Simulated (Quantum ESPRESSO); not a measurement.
# TmPd: spin-resolved density of states

Where do the states of the two spins of TmPd lie?

Program: Quantum ESPRESSO 7.5. Level of theory: PBE; plane waves with SSSP 1.3 efficiency PBE potentials, no spin-orbit coupling. Results are calculated unless marked as measured.

## (1) Starting point

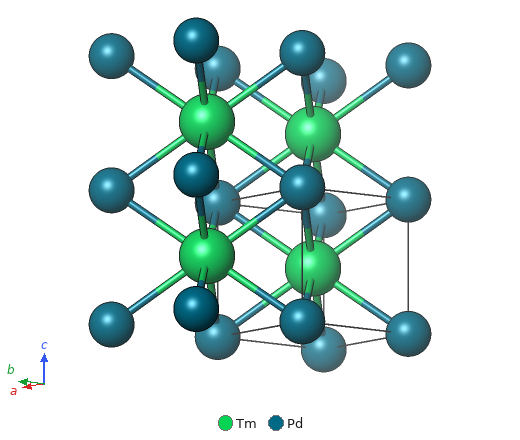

The starting structure, seen from a free direction (thulium green, palladium blue). 1×2×2 cells are drawn. Some periodic images of atoms are drawn too.

The cell comes from the Crystallography Open Database.

## (2) The magnetic state

This state came out lowest in a comparison of starts that is told elsewhere.

Input file pw.in:

```
&CONTROL
  calculation = 'scf'
  prefix = 'pwscf'
  outdir = './tmp'
  pseudo_dir = './pseudo'
  disk_io = 'low'
/
&SYSTEM
  ibrav = 0
  celldm(1) = 8
  nat = 2
  ntyp = 2
  ecutwfc = 60
  ecutrho = 400
  nbnd = 33
  occupations = 'smearing'
  smearing = 'fd'
  degauss = 0.00999582
  nspin = 2
  starting_magnetization(1) = 0.087
  starting_magnetization(2) = 0
/
&ELECTRONS
  conv_thr = 4d-09
  electron_maxstep = 150
  mixing_beta = 0.3
/
ATOMIC_SPECIES
Tm    168.9342 Tm.paw.z_23.atompaw.wentzcovitch.v1.2.upf
Pd    106.4200 Pd_ONCV_PBE-1.0.oncvpsp.upf
CELL_PARAMETERS alat
   0.8118735862923    0.0000000000000    0.0000000000000
   0.0000000000000    0.8118735862923    0.0000000000000
   0.0000000000000    0.0000000000000    0.8118735862923
ATOMIC_POSITIONS crystal
Tm      0.5000000000    0.5000000000    0.5000000000
Pd      0.0000000000    0.0000000000    0.0000000000
K_POINTS automatic
8 8 8 0 0 0
```

On the command line:

```sh
$ OMP_NUM_THREADS=1 mpirun -n 4 pw.x -nk 4 -in pw.in > pw.out
```

What it wrote:

```text
Program PWSCF v.7.5 starts

     file Tm.paw.z_23.atompaw.wentzcovitch.v1.2.upf: wavefunction(s)  6S 0P 5D 0D 4F 0F renormalized
     Message from routine setup:
     using ibrav=0 with symmetry is DISCOURAGED, use correct ibrav instead

     K-points division:     npool     =       4
     Subspace diagonalization in iterative solution of the eigenvalue problem:

     bravais-lattice index     =            0
     lattice parameter (alat)  =       8.0000  a.u.
     unit-cell volume          =     273.9903 (a.u.)^3
     number of atoms/cell      =            2
     number of atomic types    =            2
     number of electrons       =        41.00
     number of Kohn-Sham states=           33
     kinetic-energy cutoff     =      60.0000  Ry
     charge density cutoff     =     400.0000  Ry
     scf convergence threshold =      4.0E-09
     mixing beta               =       0.3000
     number of iterations used =            8  plain     mixing
     Exchange-correlation= PBE
                           (   1   4   3   4   0   0   0)

     celldm(1)=   8.000000  celldm(2)=   0.000000  celldm(3)=   0.000000
     celldm(4)=   0.000000  celldm(5)=   0.000000  celldm(6)=   0.000000

     crystal axes: (cart. coord. in units of alat)
               a(1) = (   0.811874   0.000000   0.000000 )
               a(2) = (   0.000000   0.811874   0.000000 )
               a(3) = (   0.000000   0.000000   0.811874 )

     reciprocal axes: (cart. coord. in units 2 pi/alat)
               b(1) = (  1.231719  0.000000  0.000000 )
               b(2) = (  0.000000  1.231719  0.000000 )
               b(3) = (  0.000000  0.000000  1.231719 )

     PseudoPot. # 1 for Tm read from file:
     Tm.paw.z_23.atompaw.wentzcovitch.v1.2.upf
     Pseudo is Projector augmented-wave + core cor, Zval = 23.0

     PseudoPot. # 2 for Pd read from file:
     Pd_ONCV_PBE-1.0.oncvpsp.upf
     Pseudo is Norm-conserving, Zval = 18.0

     atomic species   valence    mass     pseudopotential
     Tm               23.00   168.93420     Tm( 1.00)
     Pd               18.00   106.42000     Pd( 1.00)

     Starting magnetic structure
     atomic species   magnetization
     Tm              0.087
     Pd              0.000

     48 Sym. Ops., with inversion, found

   Cartesian axes

     site n.     atom                  positions (alat units)
         1        Tm     tau(   1) = (   0.4059368   0.4059368   0.4059368  )
         2        Pd     tau(   2) = (   0.0000000   0.0000000   0.0000000  )

     number of k points=    35  Fermi-Dirac smearing, width (Ry)=  0.0100
                       cart. coord. in units 2pi/alat
        k(    1) = (   0.0000000   0.0000000   0.0000000), wk =   0.0019531
        k(    2) = (   0.0000000   0.0000000   0.1539649), wk =   0.0117188
        k(    3) = (   0.0000000   0.0000000   0.3079297), wk =   0.0117188
        k(    4) = (   0.0000000   0.0000000   0.4618946), wk =   0.0117188
        k(    5) = (   0.0000000   0.0000000  -0.6158594), wk =   0.0058594
        [... 30 further k-points ...]

     Dense  grid:    37121 G-vectors     FFT dimensions: (  45,  45,  45)

     Smooth grid:    17077 G-vectors     FFT dimensions: (  36,  36,  36)

     Generating pointlists ...
     new r_m :   0.2900 (alat units)  2.3202 (a.u.) for type    1
     new r_m :   0.2900 (alat units)  2.3202 (a.u.) for type    2

     Initial potential from superposition of free atoms

     starting charge      40.9953, renormalised to      41.0000
     Starting wfcs are   42 randomized atomic wfcs
     Checking if some PAW data can be deallocated...

     Self-consistent Calculation

     iteration #  1     ecut=    60.00 Ry     beta= 0.30
     Davidson diagonalization with overlap
     ethr =  1.00E-02,  avg # of iterations =  6.4

     total energy              =   -1199.20457204 Ry
     estimated scf accuracy    <       0.73085343 Ry

     total magnetization       =     0.59 Bohr mag/cell
     absolute magnetization    =     0.62 Bohr mag/cell

     iteration #  2     ecut=    60.00 Ry     beta= 0.30
     Davidson diagonalization with overlap
     ethr =  1.78E-03,  avg # of iterations =  2.1

     total energy              =   -1198.25325355 Ry
     estimated scf accuracy    <      20.82978764 Ry

     total magnetization       =     5.08 Bohr mag/cell
     absolute magnetization    =     5.10 Bohr mag/cell

     [... further iterations left out ...]

     iteration # 16     ecut=    60.00 Ry     beta= 0.30
     Davidson diagonalization with overlap
     ethr =  1.46E-10,  avg # of iterations =  1.3

     total energy              =   -1199.68470348 Ry
     estimated scf accuracy    <          7.0E-09 Ry

     total magnetization       =     1.41 Bohr mag/cell
     absolute magnetization    =     1.45 Bohr mag/cell

     iteration # 17     ecut=    60.00 Ry     beta= 0.30
     Davidson diagonalization with overlap
     ethr =  1.71E-11,  avg # of iterations =  2.1

     Magnetic moment per site  (integrated on atomic sphere of radius R)
     atom   1 (R=0.290)  charge= 20.9317  magn=  1.4206
     atom   2 (R=0.290)  charge= 17.0565  magn=  0.0028

     End of self-consistent calculation

     [... lines left out ...]
     the Fermi energy is    17.6491 ev

!    total energy              =   -1199.68470348 Ry
     estimated scf accuracy    <          2.3E-09 Ry
     smearing contrib. (-TS)   =      -0.03536279 Ry
     internal energy E=F+TS    =   -1199.64934069 Ry

     The total energy is F=E-TS. E is the sum of the following terms:
     one-electron contribution =    -360.01186671 Ry
     hartree contribution      =     183.56724701 Ry
     xc contribution           =     -60.53024832 Ry
     ewald contribution        =    -474.86113991 Ry
     one-center paw contrib.   =    -487.81333277 Ry

     total magnetization       =     1.41 Bohr mag/cell
     absolute magnetization    =     1.45 Bohr mag/cell

     convergence has been achieved in  17 iterations

=------------------------------------------------------------------------------=
   JOB DONE.
=------------------------------------------------------------------------------=
```

It took 52 s on 4 MPI ranks of Arm Neoverse V1, shared host; peak memory 0.74 GiB; 3.5 min of CPU time.

Spin moment in the atom's sphere by atom:

```
atom  spin moment in the atom's sphere (μB)
 Tm1                                   1.42
 Pd2                                   0.00
```

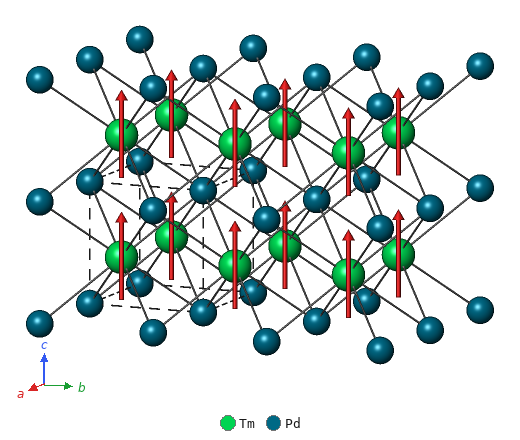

Spin moment in the atom's sphere as arrows, the longest 1.42 μB. Up and down stand for the sign. Arrows give size and sign along the axis of quantisation, drawn up and down the page. 2×3×2 cells are drawn. Some periodic images of atoms are drawn too.

Numbers from this step:

```yaml
smearing_term_ts: 0.4811 eV
magnetization: 1.41 μB
absolute_magnetization: 1.446 μB
final_state: ferromagnetic
```

## (3) Post-processing

Input file projwfc.in:

```
&PROJWFC
  prefix = 'pwscf'
  outdir = './tmp'
  filpdos = 'pdos'
  ngauss = 0
  degauss = 0.01
  DeltaE = 0.05
  Emin = 8.65
  Emax = 22.65
/
```

On the command line:

```sh
$ OMP_NUM_THREADS=1 mpirun -n 4 projwfc.x -nk 4 -in projwfc.in > projwfc.out
```

What it wrote:

```text
[banner, memory and clock lines left out]
Program PROJWFC v.7.5 starts

     [... lines left out ...]
     file Tm.paw.z_23.atompaw.wentzcovitch.v1.2.upf: wavefunction(s)  6S 0P 5D 0D 4F 0F renormalized

     IMPORTANT: XC functional enforced from input :
     Exchange-correlation= PBE
                           (   1   4   3   4   0   0   0)
     Any further DFT definition will be discarded
     Please, verify this is what you really want

     G-vector sticks info

     Gaussian broadening (read from input): ngauss,degauss=   0    0.010000

     Calling projwave ....

  Problem Sizes
  natomwfc =           42
  nbnd     =           33
  nkstot   =           70
  npwx     =         2176
  nkb      =           50

     Atomic states used for projection
     (read from pseudopotential files):

     state #   1: atom   1 (Tm ), wfc  1 (l=0 m= 1)
     state #   2: atom   1 (Tm ), wfc  2 (l=0 m= 1)
     state #   3: atom   1 (Tm ), wfc  3 (l=1 m= 1)
     state #   4: atom   1 (Tm ), wfc  3 (l=1 m= 2)
     state #   5: atom   1 (Tm ), wfc  3 (l=1 m= 3)
     state #   6: atom   1 (Tm ), wfc  4 (l=1 m= 1)
     state #   7: atom   1 (Tm ), wfc  4 (l=1 m= 2)
     state #   8: atom   1 (Tm ), wfc  4 (l=1 m= 3)
     state #   9: atom   1 (Tm ), wfc  5 (l=2 m= 1)
     state #  10: atom   1 (Tm ), wfc  5 (l=2 m= 2)
     state #  11: atom   1 (Tm ), wfc  5 (l=2 m= 3)
     state #  12: atom   1 (Tm ), wfc  5 (l=2 m= 4)
     state #  13: atom   1 (Tm ), wfc  5 (l=2 m= 5)
     state #  14: atom   1 (Tm ), wfc  6 (l=2 m= 1)
     state #  15: atom   1 (Tm ), wfc  6 (l=2 m= 2)
     state #  16: atom   1 (Tm ), wfc  6 (l=2 m= 3)
     state #  17: atom   1 (Tm ), wfc  6 (l=2 m= 4)
     state #  18: atom   1 (Tm ), wfc  6 (l=2 m= 5)
     state #  19: atom   1 (Tm ), wfc  7 (l=3 m= 1)
     state #  20: atom   1 (Tm ), wfc  7 (l=3 m= 2)
     state #  21: atom   1 (Tm ), wfc  7 (l=3 m= 3)
     state #  22: atom   1 (Tm ), wfc  7 (l=3 m= 4)
     state #  23: atom   1 (Tm ), wfc  7 (l=3 m= 5)
     state #  24: atom   1 (Tm ), wfc  7 (l=3 m= 6)
     state #  25: atom   1 (Tm ), wfc  7 (l=3 m= 7)
     state #  26: atom   1 (Tm ), wfc  8 (l=3 m= 1)
     state #  27: atom   1 (Tm ), wfc  8 (l=3 m= 2)
     state #  28: atom   1 (Tm ), wfc  8 (l=3 m= 3)
     state #  29: atom   1 (Tm ), wfc  8 (l=3 m= 4)
     state #  30: atom   1 (Tm ), wfc  8 (l=3 m= 5)
     state #  31: atom   1 (Tm ), wfc  8 (l=3 m= 6)
     state #  32: atom   1 (Tm ), wfc  8 (l=3 m= 7)
     state #  33: atom   2 (Pd ), wfc  1 (l=0 m= 1)
     state #  34: atom   2 (Pd ), wfc  2 (l=1 m= 1)
     state #  35: atom   2 (Pd ), wfc  2 (l=1 m= 2)
     state #  36: atom   2 (Pd ), wfc  2 (l=1 m= 3)
     state #  37: atom   2 (Pd ), wfc  3 (l=0 m= 1)
     state #  38: atom   2 (Pd ), wfc  4 (l=2 m= 1)
     state #  39: atom   2 (Pd ), wfc  4 (l=2 m= 2)
     state #  40: atom   2 (Pd ), wfc  4 (l=2 m= 3)
     state #  41: atom   2 (Pd ), wfc  4 (l=2 m= 4)
     state #  42: atom   2 (Pd ), wfc  4 (l=2 m= 5)

 [... projections of the bands left out ...]

Lowdin Charges:

     Atom #   1: total charge =  23.6529, s =  2.6102, p =  5.9160, d =  2.2763, f = 12.8504
                 spin up      =  12.5263, s =  1.3044,
                 spin up      =  12.5263, p =  2.9599, pz=  0.9866, px=  0.9866, py=  0.9866,
                 spin up      =  12.5263, d =  1.1462, dz2=  0.1883, dxz=  0.2566, dyz=  0.2566, dx2-y2=  0.1883, dxy=  0.2566,
                 spin up      =  12.5263, f =  7.1157, fz3=  1.0275, fxz2=  1.0111, fyz2=  1.0111, fzx2-zy2=  1.0013, fxyz=  1.0294, fx3-3xy2=  1.0177, f3yx2-y3=  1.0177,
                 spin down    =  11.1266, s =  1.3058,
                 spin down    =  11.1266, p =  2.9561, pz=  0.9854, px=  0.9854, py=  0.9854,
                 spin down    =  11.1266, d =  1.1301, dz2=  0.1866, dxz=  0.2523, dyz=  0.2523, dx2-y2=  0.1866, dxy=  0.2523,
                 spin down    =  11.1266, f =  5.7346, fz3=  0.8339, fxz2=  0.8253, fyz2=  0.8253, fzx2-zy2=  0.8201, fxyz=  0.7727, fx3-3xy2=  0.8287, f3yx2-y3=  0.8287,
                 polarization =   1.3996, s = -0.0014, p =  0.0038, d =  0.0161, f =  1.3811
     Atom #   2: total charge =  17.2326, s =  2.6534, p =  5.7715, d =  8.8077, f =  0.0000
                 spin up      =   8.6247, s =  1.3275,
                 spin up      =   8.6247, p =  2.8858, pz=  0.9619, px=  0.9619, py=  0.9619,
                 spin up      =   8.6247, d =  4.4114, dz2=  0.8713, dxz=  0.8896, dyz=  0.8896, dx2-y2=  0.8713, dxy=  0.8896,
                 spin up      =   8.6247, f =  0.0000, fz3=  0.0000, fxz2=  0.0000, fyz2=  0.0000, fzx2-zy2=  0.0000, fxyz=  0.0000, fx3-3xy2=  0.0000, f3yx2-y3=  0.0000,
                 spin down    =   8.6079, s =  1.3259,
                 spin down    =   8.6079, p =  2.8857, pz=  0.9619, px=  0.9619, py=  0.9619,
                 spin down    =   8.6079, d =  4.3963, dz2=  0.8696, dxz=  0.8857, dyz=  0.8857, dx2-y2=  0.8696, dxy=  0.8857,
                 spin down    =   8.6079, f =  0.0000, fz3=  0.0000, fxz2=  0.0000, fyz2=  0.0000, fzx2-zy2=  0.0000, fxyz=  0.0000, fx3-3xy2=  0.0000, f3yx2-y3=  0.0000,
                 polarization =   0.0168, s =  0.0016, p =  0.0001, d =  0.0151, f =  0.0000
     Spilling Parameter:   0.0028
```

Wall time 2.6 s (4 MPI ranks); peak memory 0.3 GiB.

The density of states has structure finer than the step of the table below, so its rows give means over 1 eV, whole bins alone (the curve runs from -9.00 to 5.05 eV). Peaks (eV: height): up -3.2: 4.58, -1.3: 22.7; down -3.1: 4.46, -0.2: 23.6; Tm1 f up -1.3: 21.3; Tm1 f down -0.2: 22.1; Pd2 d up -3.7: 2.08, -3.2: 3.79, -1.2: 0.611.

Gaussian broadening of 0.136 eV on the SCF mesh. Density of states against energy, zero at the Fermi level; means over each step; values in states/eV/cell:

```
energy (eV)      up    down  Tm1 f up  Tm1 f down  Pd2 d up  Pd2 d down
         -7  2.3e-4  1.7e-4         0           0         0           0
         -6  0.0478  0.0463         0           0    2.1e-4      2.0e-4
         -5   0.131   0.130    1.4e-4      9.2e-5   0.00802     0.00756
         -4    1.65    1.62    0.0250      0.0146      1.10        1.09
         -3    3.15    3.13     0.109      0.0467      2.56        2.61
         -2    1.17   0.730     0.506      0.0193     0.416       0.470
         -1    6.90   0.553      6.12       0.156     0.290       0.120
          0   0.325    7.09    0.0134        6.48    0.0475       0.135
          1   0.579   0.636   0.00782      0.0442    0.0852      0.0873
          2    1.04    1.04   0.00279     0.00844     0.110       0.106
          3   0.680   0.640   0.00166     0.00394    0.0402      0.0390
          4   0.783   0.764   0.00210     0.00437    0.0404      0.0379
```

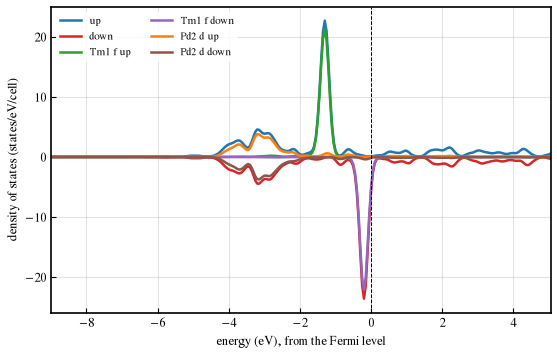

Density of states, plotted against energy. Down spins are drawn negative.

## (4) Outcome

```json
{
 "state": "ferromagnetic",
 "largest moment in a sphere": "1.42 μB"
}
```

Distinct peaks of the density of states (up) stand at -3.20 and -1.30 eV; the one at -1.30 eV is strongest. These are Kohn–Sham states without spin–orbit coupling, on the mesh of the self-consistent run. Open 4f shells have many stationary orbital fillings, so the state need not be the lowest, and spin-only moments miss the orbital part. Without a U the 4f states are treated as itinerant, which they seldom are. Energies are free energies at an electronic temperature of 1580 K, which lowers moments and differences where the moments are itinerant.

[Logs and program files are shortened in this print: banners, set-up blocks, solver, clock and traceback lines can be left out without a mark of their own.]

[Logs are printed without paths, hosts, clocks, repeated set-up lines and the standing remarks that a program may print on its own settings, such as how far it seeks lower states.]

[Hosts, paths, dates, database ids (printed as entryN), source tags and the programs' standing remarks are cut or masked in the printed files.]

[Where a cell is said to come from a database of computed structures, the database is the Materials Project.]
